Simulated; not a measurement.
Single-point calculation, with input and output: Sn₃₂PO₃₁ (part 1 of 2)

The run: single-point calculation of Sn₃₂PO₃₁ (defect cell, 64 atoms in the cell). Method and program: DFT PBE, scalar-relativistic, plane waves, PAW, spin-polarised.

The structure derives from an entry of the Crystallography Open Database.

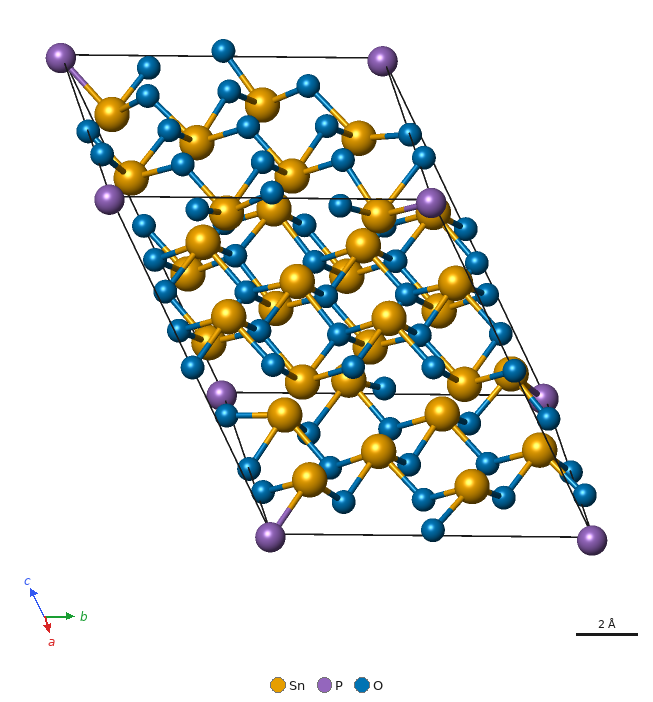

Fig. 1: The structure (ball-and-stick view of the cell of the calculation, seen at an oblique angle). An atom can appear more than once, as a periodic image.

### Input file
```yaml
crystal:
  lattice:
    - [-7.5972, -7.5972, 0.0]
    - [7.5972, -7.5972, 0.0]
    - [0.0, 7.5972, 9.6816]
  atoms:
    - { symbol: Sn, position: [0.9376940004, 0.1869893945, 0.6195663966] }
    - { symbol: Sn, position: [0.9325567339, 0.1966185611, 0.1341471087], spin: 0.2 }
    - { symbol: Sn, position: [0.6855602324, 0.4384037852, 0.6203226108] }
    - { symbol: Sn, position: [0.9325993274, 0.6937760782, 0.1192009177] }
    - { symbol: Sn, position: [0.441420767, 0.1883856727, 0.6316276297] }
    - { symbol: Sn, position: [0.6922265541, 0.440059289, 0.1198368139] }
    - { symbol: Sn, position: [0.9256893991, 0.6843021682, 0.614139092] }
    - { symbol: Sn, position: [0.4509298055, 0.1867776042, 0.1238255847] }
    - { symbol: Sn, position: [0.6709262358, 0.9436318722, 0.1195322177] }
    - { symbol: Sn, position: [0.1836410513, 0.4441269159, 0.6248365701] }
    - { symbol: Sn, position: [0.4309175395, 0.6788835392, 0.123175637] }
    - { symbol: Sn, position: [0.691606434, 0.9305419653, 0.6223073358] }
    - { symbol: Sn, position: [0.1871463436, 0.4232063029, 0.1188029126] }
    - { symbol: Sn, position: [0.4322755072, 0.6831216394, 0.6223431834] }
    - { symbol: Sn, position: [0.2222812734, 0.9413668854, 0.1569400086], spin: 0.2 }
    - { symbol: Sn, position: [0.1830005828, 0.9365946603, 0.6188115555] }
    - { symbol: Sn, position: [0.8124970304, 0.3125064891, 0.3744954086] }
    - { symbol: Sn, position: [0.5663105369, 0.0644281204, 0.385523569] }
    - { symbol: Sn, position: [0.8197056353, 0.3272658646, 0.8782824848] }
    - { symbol: Sn, position: [0.57333006, 0.0672152494, 0.8761465794] }
    - { symbol: Sn, position: [0.7899643465, 0.7977496859, 0.8625530352], spin: 0.2 }
    - { symbol: Sn, position: [0.314398417, 0.3099801516, 0.3835139321] }
    - { symbol: Sn, position: [0.5582482292, 0.5719785684, 0.8805052985] }
    - { symbol: Sn, position: [0.8127164381, 0.8150259371, 0.3727058339] }
    - { symbol: Sn, position: [0.0714905698, 0.0720044538, 0.3815419815] }
    - { symbol: Sn, position: [0.3216902281, 0.3102324142, 0.8776977292] }
    - { symbol: Sn, position: [0.554295125, 0.5608807293, 0.3722009213] }
    - { symbol: Sn, position: [0.0559957798, 0.0713802055, 0.8473089609], spin: 0.2 }
    - { symbol: Sn, position: [0.3054823157, 0.8219586263, 0.8886850263] }
    - { symbol: Sn, position: [0.0565760937, 0.5550738451, 0.8800895188] }
    - { symbol: Sn, position: [0.3200756806, 0.8162789584, 0.3836072013] }
    - { symbol: Sn, position: [0.0609057528, 0.5642243912, 0.374995594] }
    - { symbol: P, position: [0.0148569109, -0.0068446653, -0.0034902868], spin: 0.2 }
    - { symbol: O, position: [0.0007741753, 0.0021551839, 0.4935151166] }
    - { symbol: O, position: [-0.0047957741, 0.5039537393, 0.4975492262] }
    - { symbol: O, position: [0.491935456, -0.0024162528, -0.0205741522] }
    - { symbol: O, position: [0.7508232525, 0.2505529683, 0.4994236251] }
    - { symbol: O, position: [0.0153696497, 0.5114302822, 0.0227410895] }
    - { symbol: O, position: [0.5092561502, 0.0010102717, 0.5121645185] }
    - { symbol: O, position: [0.7651791329, 0.2597821605, -0.0012936196] }
    - { symbol: O, position: [0.4930134188, 0.4956541316, 0.4962827689] }
    - { symbol: O, position: [0.7310441523, 0.7644714079, 0.0022553647] }
    - { symbol: O, position: [0.2573668127, 0.258149316, 0.5151195357] }
    - { symbol: O, position: [0.503139822, 0.5043393303, 0.0017125731] }
    - { symbol: O, position: [0.7408536944, 0.7443414785, 0.4869752016] }
    - { symbol: O, position: [0.2608801728, 0.2226887502, -0.0104021785] }
    - { symbol: O, position: [0.2327293338, 0.7371412395, 0.0122729582] }
    - { symbol: O, position: [0.2474242979, 0.7498019009, 0.4996111427] }
    - { symbol: O, position: [0.7483370872, 0.0218588719, 0.0189942782] }
    - { symbol: O, position: [0.0019502963, 0.2569218186, 0.5039910202] }
    - { symbol: O, position: [0.7528912832, -0.0003128132, 0.4986410765] }
    - { symbol: O, position: [0.0025256087, 0.2525485837, -0.0350398922] }
    - { symbol: O, position: [0.7403604364, 0.493088317, 0.4870389918] }
    - { symbol: O, position: [-0.0567309, 0.7006979266, -0.0446291355] }
    - { symbol: O, position: [0.321827328, -0.0031081986, 0.0662011326] }
    - { symbol: O, position: [0.5064366657, 0.2529258015, 0.5115838973] }
    - { symbol: O, position: [0.752070128, 0.5121134404, 0.0024884815] }
    - { symbol: O, position: [-0.0030569146, 0.7540562971, 0.499480654] }
    - { symbol: O, position: [0.252895616, 0.0009143172, 0.4986281126] }
    - { symbol: O, position: [0.5128184107, 0.2533431934, -0.0058721308] }
    - { symbol: O, position: [0.2428218939, 0.4954109713, 0.4932213355] }
    - { symbol: O, position: [0.4803241668, 0.7494960482, -0.0024446006] }
    - { symbol: O, position: [0.2578054776, 0.483619986, 0.004332107] }
    - { symbol: O, position: [0.50336763, 0.7504428684, 0.5083804104] }
magnetization:
  spin_polarized: true
basis:
  ecutwfc: 420
  fft_grid_basis: typed
kpoints:
  mp_grid: { grid: [1, 1, 1] }
hamiltonian:
  xc: pbe
  pseudopotentials: { kind: paw }
scf:
  occupations: { method: gaussian, width: 0.05 }
output:
  forces: true
  stress: false
  eigenvalues: true
  bader: true
  write_density: true
  volumetric_format: npy
  populations: true
```

Launch command:
```bash
dft run input.yaml --threads 8 --pin off --max-ram 16384MiB --backend cpu --events-out ev --progress --plain --runs-dir out
```

### Output
```
Engine: dft, x86_64-unknown-linux-gnu
Pseudopotentials: kind: paw
Pseudopotential: Sn, paw, valence charge 14, recommended cutoff 420 eV (normal), Sn.paw
Pseudopotential: P, paw, valence charge 5, recommended cutoff 420 eV (normal), P.paw
Pseudopotential: O, paw, valence charge 6, recommended cutoff 420 eV (normal), O.paw
Functional definition: PBE
  parameter kappa = 0.804
  parameter beta = 0.06672455060314922
  exchange = pbe_x(kappa = kappa, mu = beta*pi^2/3)
  correlation = pbe_c(beta = beta)
Crystal: 64 atoms, lattice volume = 1117.594 Å³
Basis set: ecut = 420 eV, 21881 PW (Γ), exchange–correlation on 144×144×180 points (8 copies of the dense FFT grid, shifted against one another)
Bands: 384, of which v1, the nominal top of the filled ones, is band 320 counted from 1 (319 counted from 0)
Symmetry: 1 space group operations
Space group: P1 (ITA 1), of the structure as read, at distance tolerance 1.0e-4 Å
Magnetic group: BNS 1.1 (UNI 1), of the structure as read, at distance tolerance 1.0e-4 Å
k-points: 1
Non-local potential: Sn, projectors of the file, l = 0: 2, l = 1: 2, l = 2: 2, l = 3: 2
Non-local potential: P, projectors of the file, l = 0: 2, l = 1: 2, l = 2: 2
Non-local potential: O, projectors of the file, l = 0: 2, l = 1: 2, l = 2: 1
PAW form: soft (Blöchl's): semilocal exchange-correlation on the pseudo side does not see the compensation charge
PAW one-centre angular grid: Sn, 590 points (default); XC on 64 Gauss nodes
PAW one-centre angular grid: P, 110 points (default); XC on 64 Gauss nodes
PAW one-centre angular grid: O, 110 points (default); XC on 64 Gauss nodes
Initial density: superposition of atomic densities (chi_scale 0.1, normalization cell, long waves kept (reshape's long-wave potential 0.51 eV rms))
Starting moments: Σ|m| = 1 μB on 5 of 64 sites
Initial wavefunctions: pseudopotential atomic-orbital guess
Functional: x = pbe(κ = 0.804, μ = 0.2195149727645171), c = pbe(β = 0.06672455060314922)
SCF iter   1: F=—  HF=-211133.310025 eV  |F-HF|=—  |Δ(HF+E_count)|=         —  Δρ=2.74e-2 (↑2.60e-2 ↓2.74e-2)  dr2=6.19e1  dr2_m=1.10e-1  M=0.164 μB ∫|m|=0.208 μB  β_m=0.30  ethr=3.10e-3  ⟨swp⟩=6.0  Hψ=3284  notcnv=0  defer=24
preconditioner: auto → Kerker (q_TF=auto, 2.486 Å⁻¹)  [metal: Δε(μ)=0.015 eV  Ē_g=18.258 eV  σ=0.050 eV  W_gap=0.16  n_scr=290 (ndim 8)  ℏωp=28.1 eV  f_vac=0.000  D(μ)=22.09/eV (n_scr^D=128)]
spin=Collinear: Kerker preconditioning applied to the charge; magnetization (m = ρ↑ − ρ↓) channel mixes plain (no charge-response kernel on spin).
SCF iter   2: F=—  HF=-211127.714207 eV  |F-HF|=—  |Δ(HF+E_count)|=    5.60e0  Δρ=1.89e-2 (↑1.79e-2 ↓1.89e-2)  dr2=3.73e1  dr2_m=5.42e-2  M=0.163 μB ∫|m|=0.197 μB  β_m=0.30  ethr=3.10e-3  ⟨swp⟩=2.0  Hψ=996  notcnv=0  defer=116
SCF iter   3: F=—  HF=-211120.948980 eV  |F-HF|=—  |Δ(HF+E_count)|=    6.77e0  Δρ=7.73e-3 (↑7.41e-3 ↓7.73e-3)  dr2=7.56e0  dr2_m=2.70e-2  M=0.161 μB ∫|m|=0.189 μB  β_m=0.30  ethr=3.10e-3  ⟨swp⟩=3.0  Hψ=1290  notcnv=0  defer=116
SCF iter   4: F=—  HF=-211119.627536 eV  |F-HF|=—  |Δ(HF+E_count)|=    1.32e0  Δρ=5.34e-3 (↑5.34e-3 ↓5.22e-3)  dr2=2.46e0  dr2_m=1.34e-2  M=0.162 μB ∫|m|=0.187 μB  β_m=0.30  ethr=1.18e-3  ⟨swp⟩=3.0  Hψ=1086  notcnv=0  defer=112
SCF iter   5: F=—  HF=-211119.362631 eV  |F-HF|=—  |Δ(HF+E_count)|=   2.65e-1  Δρ=2.92e-3 (↑2.88e-3 ↓2.92e-3)  dr2=1.00e0  dr2_m=6.71e-3  M=0.163 μB ∫|m|=0.186 μB  β_m=0.30  ethr=3.84e-4  ⟨swp⟩=4.0  Hψ=934  notcnv=0  defer=112
SCF iter   6: F=—  HF=-211119.252942 eV  |F-HF|=—  |Δ(HF+E_count)|=   1.10e-1  Δρ=1.76e-3 (↑1.63e-3 ↓1.76e-3)  dr2=2.01e-1  dr2_m=3.34e-3  M=0.164 μB ∫|m|=0.186 μB  β_m=0.30  ethr=1.57e-4  ⟨swp⟩=4.0  Hψ=945  notcnv=0  defer=112
SCF iter   7: F=—  HF=-211119.227027 eV  |F-HF|=—  |Δ(HF+E_count)|=   2.59e-2  Δρ=9.62e-4 (↑9.02e-4 ↓9.62e-4)  dr2=7.13e-2  dr2_m=1.67e-3  M=0.168 μB ∫|m|=0.190 μB  β_m=0.30  ethr=3.15e-5  ⟨swp⟩=6.0  Hψ=1552  notcnv=0  defer=108
SCF iter   8: F=—  HF=-211119.243145 eV  |F-HF|=—  |Δ(HF+E_count)|=   1.61e-2  Δρ=6.44e-4 (↑6.44e-4 ↓5.71e-4)  dr2=2.14e-2  dr2_m=8.36e-4  M=0.174 μB ∫|m|=0.197 μB  β_m=0.30  ethr=1.12e-5  ⟨swp⟩=2.0  Hψ=1124  notcnv=0  defer=108
Mixer restart at iter 8: flushing history
spin-set hold released at iteration 8 (site moments contracting): the magnetisation degrees of freedom join the quasi-Newton model from the next iteration; the mixer history was flushed
SCF iter   9: F=—  HF=-211119.236023 eV  |F-HF|=—  |Δ(HF+E_count)|=   7.12e-3  Δρ=4.80e-4 (↑4.80e-4 ↓4.56e-4)  dr2=1.69e-2  dr2_m=4.21e-4  M=0.180 μB ∫|m|=0.203 μB  β_m=0.57  ethr=3.34e-6  ⟨swp⟩=2.0  Hψ=693  notcnv=0  defer=108
SCF iter  10: F=—  HF=-211119.232854 eV  |F-HF|=—  |Δ(HF+E_count)|=   3.17e-3  Δρ=1.83e-4 (↑1.73e-4 ↓1.83e-4)  dr2=7.01e-3  dr2_m=1.34e-5  M=0.206 μB ∫|m|=0.232 μB  β_m=0.79  ethr=2.64e-6  ⟨swp⟩=2.0  Hψ=1140  notcnv=0  defer=108
SCF iter  11: F=—  HF=-211119.233020 eV  |F-HF|=—  |Δ(HF+E_count)|=   1.66e-4  Δρ=1.32e-4 (↑1.32e-4 ↓1.29e-4)  dr2=2.43e-3  dr2_m=1.08e-5  M=0.251 μB ∫|m|=0.283 μB  β_m=0.78  ethr=1.10e-6  ⟨swp⟩=2.5  Hψ=929  notcnv=0  defer=108
SCF iter  12: F=—  HF=-211119.232852 eV  |F-HF|=—  |Δ(HF+E_count)|=   1.68e-4  Δρ=8.44e-5 (↑8.20e-5 ↓8.44e-5)  dr2=7.74e-4  dr2_m=1.24e-5  M=0.291 μB ∫|m|=0.329 μB  β_m=0.80  ethr=3.80e-7  ⟨swp⟩=2.0  Hψ=928  notcnv=0  defer=108
SCF iter  13: F=—  HF=-211119.232889 eV  |F-HF|=—  |Δ(HF+E_count)|=   3.72e-5  Δρ=5.32e-5 (↑5.32e-5 ↓4.41e-5)  dr2=7.86e-5  dr2_m=1.42e-5  M=0.353 μB ∫|m|=0.400 μB  β_m=0.90  ethr=1.21e-7  ⟨swp⟩=2.0  Hψ=935  notcnv=0  defer=108
SCF iter  14: F=—  HF=-211119.233971 eV  |F-HF|=—  |Δ(HF+E_count)|=   1.08e-3  Δρ=4.82e-5 (↑4.41e-5 ↓4.82e-5)  dr2=4.45e-5  dr2_m=1.58e-5  M=0.402 μB ∫|m|=0.456 μB  β_m=0.95  ethr=1.23e-8  ⟨swp⟩=3.0  Hψ=1107  notcnv=0  defer=108
SCF iter  15: F=—  HF=-211119.234149 eV  |F-HF|=—  |Δ(HF+E_count)|=   1.78e-4  Δρ=5.02e-5 (↑5.02e-5 ↓4.37e-5)  dr2=2.19e-5  dr2_m=1.61e-5  M=0.469 μB ∫|m|=0.534 μB  β_m=0.98  ethr=6.97e-9  ⟨swp⟩=3.5  Hψ=1457  notcnv=0  defer=108
SCF iter  16: F=—  HF=-211119.234334 eV  |F-HF|=—  |Δ(HF+E_count)|=   1.85e-4  Δρ=3.75e-5 (↑3.75e-5 ↓3.75e-5)  dr2=6.00e-6  dr2_m=1.35e-5  M=0.538 μB ∫|m|=0.615 μB  β_m=0.99  ethr=3.43e-9  ⟨swp⟩=3.0  Hψ=1575  notcnv=0  defer=108
SCF iter  17: F=—  HF=-211119.234427 eV  |F-HF|=—  |Δ(HF+E_count)|=   9.32e-5  Δρ=3.54e-5 (↑3.29e-5 ↓3.54e-5)  dr2=3.50e-6  dr2_m=1.11e-5  M=0.573 μB ∫|m|=0.657 μB  β_m=0.99  ethr=9.38e-10  ⟨swp⟩=3.5  Hψ=1558  notcnv=0  defer=108
SCF iter  18: F=—  HF=-211119.234580 eV  |F-HF|=—  |Δ(HF+E_count)|=   1.53e-4  Δρ=2.40e-5 (↑2.40e-5 ↓2.22e-5)  dr2=2.64e-6  dr2_m=4.79e-6  M=0.640 μB ∫|m|=0.738 μB  β_m=0.31  ethr=5.48e-10  ⟨swp⟩=4.0  Hψ=1562  notcnv=0  defer=108
SCF iter  19: F=—  HF=-211119.234648 eV  |F-HF|=—  |Δ(HF+E_count)|=   6.79e-5  Δρ=9.85e-6 (↑9.85e-6 ↓9.70e-6)  dr2=4.00e-7  dr2_m=8.93e-7  M=0.687 μB ∫|m|=0.796 μB  β_m=0.78  ethr=4.14e-10  ⟨swp⟩=4.0  Hψ=1573  notcnv=0  defer=108
SCF iter  20: F=—  HF=-211119.234662 eV  |F-HF|=—  |Δ(HF+E_count)|=   1.38e-5  Δρ=2.70e-6 (↑2.70e-6 ↓1.75e-6)  dr2=2.07e-7  dr2_m=1.95e-8  M=0.713 μB ∫|m|=0.830 μB  β_m=0.89  ethr=6.27e-11  ⟨swp⟩=4.5  Hψ=1815  notcnv=0  defer=108
SCF iter  21: F=—  HF=-211119.234661 eV  |F-HF|=—  |Δ(HF+E_count)|=   5.24e-7  Δρ=2.73e-6 (↑2.73e-6 ↓2.57e-6)  dr2=1.00e-7  dr2_m=5.35e-8  M=0.709 μB ∫|m|=0.824 μB  β_m=0.80  ethr=3.24e-11  ⟨swp⟩=3.0  Hψ=1498  notcnv=0  defer=108
SCF iter  22: F=—  HF=-211119.234662 eV  |F-HF|=—  |Δ(HF+E_count)|=   4.83e-7  Δρ=1.08e-6 (↑1.04e-6 ↓1.08e-6)  dr2=1.83e-8  dr2_m=9.39e-9  M=0.717 μB ∫|m|=0.835 μB  β_m=0.90  ethr=1.56e-11  ⟨swp⟩=17.0  Hψ=5055  notcnv=0
SCF iter  23: F=—  HF=-211119.234662 eV  |F-HF|=—  |Δ(HF+E_count)|=   1.05e-7  Δρ=6.77e-7 (↑6.77e-7 ↓6.14e-7)  dr2=1.27e-8  dr2_m=1.49e-9  M=0.714 μB ∫|m|=0.831 μB  β_m=0.74  ethr=2.87e-12  ⟨swp⟩=5.5  Hψ=2560  notcnv=0
SCF iter  24: F=—  HF=-211119.234662 eV  |F-HF|=—  |Δ(HF+E_count)|=  7.57e-10  Δρ=3.43e-7 (↑3.43e-7 ↓3.41e-7)  dr2=8.17e-10  dr2_m=1.13e-9  M=0.714 μB ∫|m|=0.831 μB  β_m=0.87  ethr=1.99e-12  ⟨swp⟩=2.0  Hψ=1379  notcnv=0
SCF iter  25: F=-211119.234662 eV  HF=-211119.234662 eV  |F-HF|=1.16e-9  |Δ(HF+E_count)|=   6.23e-9  Δρ=2.03e-7 (↑2.01e-7 ↓2.03e-7)  dr2=2.16e-10  dr2_m=3.93e-10  M=0.715 μB ∫|m|=0.832 μB  ethr=1.00e-12  ⟨swp⟩=4.0  Hψ=1828  notcnv=0
SCF 1 converged in 25 iterations: F = -211119.234662 eV  dr2 = 2.16e-10
  greatest PAW one-centre occupation: 0.994 electrons in one spin orbital (limit 2), on the Sn atom at site 7 (counted from 0), in its partial waves of l = 2
```

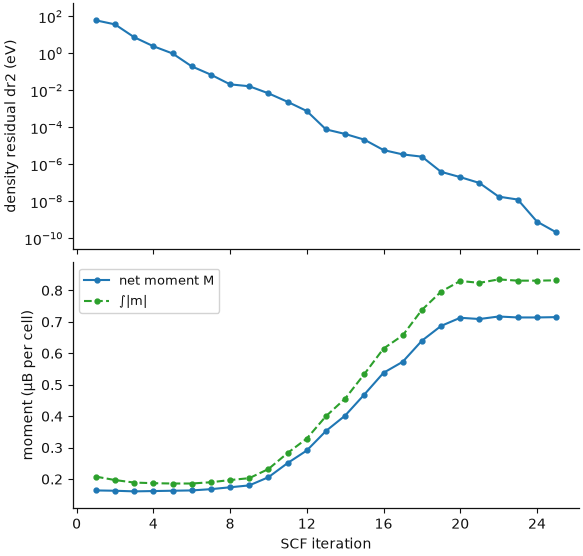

Fig. 2: Convergence of the self-consistent field: density residual dr2 and magnetic moment against the SCF iteration. The residual falls at every step. The net moment goes from 0.2 to 0.7 μB per cell.

```
SCF converged after 25 iterations
Magnetization: 0.7153 μB (319.8576 up, 319.1424 down)
Absolute magnetization: 0.8392 μB (∫|ρ↑−ρ↓|, with the PAW one-centre terms)
Spin contamination: 0.0009 ħ² per cell (⟨S²⟩ above its minimum at these occupations)
Per-site moments (μB) at R_I (Å): [(0.0034388415687713085, 0.9088541185516497), (0.004597117631487232, 0.8923231394799286), (0.001960076283243467, 0.9120973412734529), (0.002210434098379718, 0.8668727871574582), (0.0018790116937252087, 0.9174353342066324), (0.002141295077491264, 0.9056575342876426), (0.0013359350063041652, 0.911190372285672), (0.00039423073116259523, 0.8718528865270052), (0.0020980199439128437, 0.8841308697549932), (0.0014657022457791587, 0.9151457616991814), (0.0020502564483367717, 0.9148437351483313), (0.0017757213104551413, 0.9062274258879421), (0.0016704617606726172, 0.8819843767883428), (0.002124729633782462, 0.9125878510664597), (0.002473627520982746, 0.8624148468782138), (0.005523286196319613, 0.915120320580128), (0.0023111030374132683, 0.9107210712352226), (0.002548127029397517, 0.9083758047637168), (0.0013778372144806757, 0.88074778478085), (0.0029495102801642154, 0.8967000845612979), (0.001980344709857302, 0.8752712373598637), (0.0017518757700906574, 0.9080819016641289), (0.0016652435793970243, 0.9057278370101085), (0.002059923021344988, 0.9165144203051683), (0.00164962378209993, 0.9090221539396752), (0.0023647623775631434, 0.9008624781099484), (0.001259821283577759, 0.9183425515268564), (0.004679397476654364, 0.8731868566869202), (0.0014526561094256006, 0.8668646310183746), (0.0010767489294569027, 0.8757676473529873), (0.00356846021122389, 0.9131391997462418), (0.003837550612284929, 0.9168346979394106), (0.017762988445137563, 1.0347038061088838), (0.0008403587144629144, 0.9090221539396752), (-0.00039267227503171094, 0.911190372285672), (0.0004922173799920739, 0.8981197877470003), (0.004539512842310732, 0.9199247251717052), (1.1164292876051626e-5, 0.9014527552643137), (0.0010541886886941895, 0.9062274258879421), (0.006410820712435533, 0.9000921863814043), (-0.0002672759985880134, 0.9080819016641289), (0.0030233452572027276, 0.8841308697549932), (-0.0007625847334524426, 0.9181280534404193), (0.003965185083981672, 0.9057278370101085), (-0.000595642207393313, 0.9146402465076), (0.005919540097431145, 0.8903349305593382), (0.004171453611640194, 0.8836283865605671), (0.010955306192598989, 0.920064060510331), (0.004653690910190351, 0.8923231394799286), (0.0026602363096111126, 0.9088541185516497), (0.0025503641373043, 0.9083758047637168), (0.002475708008733217, 0.8731868566869202), (0.0018364978912973116, 0.9107210712352226), (0.001978959254884646, 0.8668727871574582), (0.00031332820645938033, 0.8624148468782138), (0.0024126605931623557, 0.9120973412734529), (0.0005020148153196624, 0.899491420210835), (0.0032759764258597545, 0.915120320580128), (0.004384782725870566, 0.9131391997462418), (0.0008173047552290201, 0.9055393932332151), (0.0010468479201894395, 0.9168346979394106), (0.0011355453839709726, 0.8888776894943548), (0.0013048886618773224, 0.8956268322789359), (0.002331100710896202, 0.9125878510664597)]
Free energy (F): -211119.234662 eV
Harris-Foulkes:  -211119.234662 eV  (|F-HF|=1.16e-9)
Internal energy: -211119.218743 eV  (E = F + TS)
E sigma→0 (E₀):  -211119.226702 eV
Entropy (-TS):   -0.015919 eV (-0.249 meV/atom)
Fermi energy:    9.866962 eV
```

Timing: the run behind this (64 atoms in its input) took 71 s on 8 threads of Intel Xeon 6975P-C (Granite Rapids), with a peak memory of 2.6 GiB. The host was shared, so the time is rough. The program was a development build.
